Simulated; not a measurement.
# UB3LYP/6-31G(d) (spherical functions) run of NO (nitric oxide)

Aim: the energy change on altering one bond length of NO (nitric oxide) at UB3LYP/6-31G* (spherical functions), from 2 runs. 

The calculation is run with an electronic-structure code.

37 further runs of the same task are left out: 37 set aside as unsound or not needed.

**Experimental background.**

Nitric oxide is a stable gaseous radical with a regular $^2\Pi$ ground state, the $^2\Pi_{1/2}$ component lying below $^2\Pi_{3/2}$ [1]. Its electric dipole moment is small, $0.15872 \pm 0.00002$ D, a value quoted from earlier work [1].

The rotational and fine-structure constants come from high-resolution spectroscopy, with $1\sigma$ uncertainties. A joint fit to several isotopologues gives $Y_{01} = 51111.1842 \pm 0.0011$ MHz for $^{14}$N$^{16}$O [1]. This Dunham coefficient is close to, but not identical with, the Born–Oppenheimer equilibrium rotational constant. The same fit gives an equilibrium spin-orbit constant of $3695477.03 \pm 0.21$ MHz [1]. For $^{14}$N$^{18}$O in its vibrational ground state, terahertz measurements at room temperature on gas enriched to 97% in $^{18}$O give $3691991.767 \pm 0.053$ MHz [1]. The two differ by about 3485 MHz, mostly because the second is averaged over zero-point vibration; a calculation at the equilibrium bond length is therefore better compared with the first.

The magnetic hyperfine constants of $^{14}$N, measured in $^{14}$N$^{18}$O ($v=0$), are $a = 84.214 \pm 0.039$ MHz for the nuclear spin-orbital term, $b_F = 22.425 \pm 0.14$ MHz for the Fermi contact term, and $c = -58.871 \pm 0.2$ MHz and $d = 112.585 \pm 0.011$ MHz for the dipolar terms [1]. For $^{17}$O, the joint fit gives $a = -173.0583 \pm 0.01$ MHz, $b_F = -35.460 \pm 0.11$ MHz, $c = 92.871 \pm 0.17$ MHz and $d = -206.1216 \pm 0.007$ MHz [1]. All four signs are reversed between the nuclei, as their magnetic moments have opposite signs.

The quadrupole coupling constants of $^{14}$N in $^{14}$N$^{18}$O are $eQq_1 = -1.837 \pm 0.027$ MHz (axial) and $eQq_2 = 23.76 \pm 0.74$ MHz (perpendicular) [1]. The corresponding $^{17}$O values are $-1.425 \pm 0.047$ MHz and $-30.02 \pm 1.6$ MHz [1].

At the nitrogen K-edge, the static soft X-ray absorption spectrum of the gas, recorded with a high-harmonic source, has a strong peak at 399.8 eV and weak peaks around 407.5 eV [2]. They are assigned, with the help of ab initio calculations, to excitation of a nitrogen 1s electron into the $2\pi$ orbital and into Rydberg orbitals, respectively [2]. The measured spectrum agrees well with a synchrotron reference [2].

Sources

[1] "Terahertz spectroscopy of N$^{18}$O and isotopic invariant fit of several nitric oxide isotopologs" (2014, arXiv:1412.4974)
[2] "Real-time observation of electronic, vibrational, and rotational dynamics in nitric oxide with attosecond soft X-ray pulses at 400 eV" (2019, arXiv:1904.10456)

This is context; the session makes no direct comparison.

## 1. Starting point

NO: 2 atoms, total charge 0, spin state doublet. SMILES: `[N]=O`. The shape is that of a PBE0-D4/def2-TZVP optimisation.

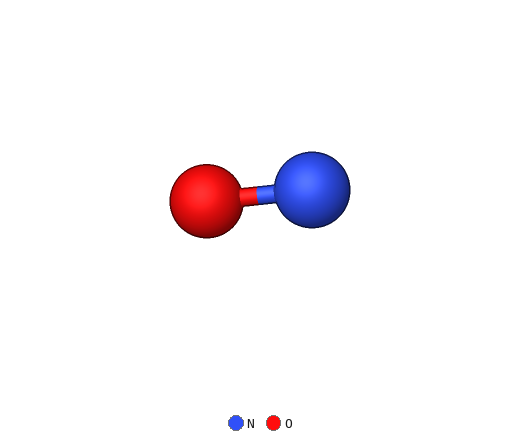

Viewed from a chosen angle; nitrogen blue, oxygen red.

## 2. The energy at UB3LYP/6-31G(d) (spherical functions)

job.yaml

```yaml
crystal:
  periodic: [false, false, false]
  atoms:
    - {symbol: "N", position_ang: [-0.483620, 0.177030, -0.243990]}
    - {symbol: O, position_ang: [0.483620, -0.177030, 0.243990]}
basis:
  gaussian:
    orbitals: 6-31G_st_-spherical.json
hamiltonian:
  xc: {name: B3LYP}
output: {orbitals: {seedname: orbitals}}
accuracy: high
magnetization:
  spin_polarized: true
  initial_magnetization: 1
```

The basis set 6-31G* is read from a file made from the Basis Set Exchange's data (not shown).

Started as:

```sh
dft run job.yaml --threads 1 --pin off --max-ram 3480MiB --events-out events.jsonl --progress --plain --runs-dir runs
```

Standard output:

```text
Warning: RAYON_NUM_THREADS=1 ignored (pool sized by the plan → 1); use --threads N
Functional definition: B3LYP
  name "B3LYP"
  parameter a0 = 0.2
  parameter ax = 0.72
  parameter ac = 0.81
  exchange = (1 - a0 - ax)*slater_x + ax*b88_x + a0*exact_x
  correlation = (1 - ac)*vwn_rpa_c + ac*lyp_c
502 factors; integrals over basis functions are off by at most 3.3e-9 eV
mean field evaluation 1: about -3533.8599 eV, gradient 1.1e1 eV
mean field evaluation 2: about -3533.8561 eV, gradient 1.2e1 eV
mean field evaluation 4: about -3534.3340 eV, gradient 4.8e-1 eV
mean field evaluation 8: about -3534.3357 eV, gradient 1.7e-2 eV
mean field evaluation 16: about -3534.3357 eV, gradient 8.3e-7 eV
mean field -3534.33573845 eV, -129.8844427294 hartree, gradient 1.8e-8 eV, S^2 0.752405; 0 other end points of the search recorded, 0 dependent functions left out
reference -3534.33575446 eV, -129.8844433176 hartree; 8, 7 occupied and 20, 21 virtual orbitals, 502 factors
Total energy: -3534.33575446 eV, -129.8844433176 hartree
```

It took 1.1 s on 1 thread of Arm Neoverse V1, shared host; peak memory 0.094 GiB.

## 3. The distorted shape

run.yaml

```yaml
crystal:
  periodic: [false, false, false]
  atoms:
    - symbol: N
      position_ang: [-1.257450, 0.460292, -0.634393]
    - symbol: O
      position_ang: [0.483620, -0.177030, 0.243990]
basis:
  gaussian: {orbitals: 6-31G_st_-spherical.json}
magnetization: {spin_polarized: true, initial_magnetization: 1}
hamiltonian: {xc: {name: B3LYP}}
accuracy: high
output: {orbitals: {seedname: orbitals}}
```

The basis set 6-31G* is read from a file made from the Basis Set Exchange's data (not shown).

Started as:

```sh
dft run run.yaml --threads 1 --pin off --max-ram 3480MiB --events-out events.jsonl --progress --plain --runs-dir runs
```

Standard output, shortened:

```text
Warning: RAYON_NUM_THREADS=1 ignored (pool sized by the plan → 1); use --threads N
[... 7 set-up lines as earlier in the session ...]
476 factors; integrals over basis functions are off by at most 3.2e-9 eV
mean field evaluation 1: about -3508.6954 eV, gradient 5.7e1 eV
mean field evaluation 2: about -3348.0015 eV, gradient 1.5e2 eV
mean field evaluation 4: about -3492.5492 eV, gradient 9.0e1 eV
mean field evaluation 8: about -3527.9962 eV, gradient 4.0e0 eV
mean field evaluation 16: about -3528.4294 eV, gradient 2.0e-8 eV
mean field evaluation 32: about -3528.4294 eV, gradient 1.6e-6 eV
mean field evaluation 64: about -3524.7962 eV, gradient 1.1e1 eV
mean field -3528.42939728 eV, -129.6673886948 hartree, gradient 2.2e-8 eV, S^2 2.242858; 5 other end points of the search recorded, 0 dependent functions left out
reference -3528.42941487 eV, -129.6673893410 hartree; 8, 7 occupied and 20, 21 virtual orbitals, 476 factors
Total energy: -3528.42941487 eV, -129.6673893410 hartree
```

Wall time 3.3 s (1 thread of Arm Neoverse V1, shared host); peak memory 0.098 GiB.

## 4. Results

Level: UB3LYP/6-31G* (spherical functions).

| quantity | value |
| --- | --- |
| first shape: total energy | -129.88444 Eh |
| first shape: HOMO energy (highest over α and β) | -5.63 eV |
| first shape: LUMO energy (lowest over α and β) | -2.62 eV |
| first shape: ⟨S²⟩ | 0.752 |
| distorted shape: total energy | -129.66739 Eh |
| distorted shape: HOMO energy (highest over α and β) | -8.27 eV |
| distorted shape: LUMO energy (lowest over α and β) | -4.22 eV |
| distorted shape: ⟨S²⟩ | 2.243 |
| energy change with the N1–O2 bond stretched from 1.140 to 2.052 Å | 5.906 eV |

What this shows: With the N1–O2 bond stretched from 1.140 to 2.052 Å the energy rises by 5.91 eV (136 kcal/mol). The first shape isn't relaxed at this level, so the change isn't measured from a minimum. ⟨S²⟩ (distorted shape) is 2.24 where a pure doublet has 0.75: the reference is spin-contaminated.
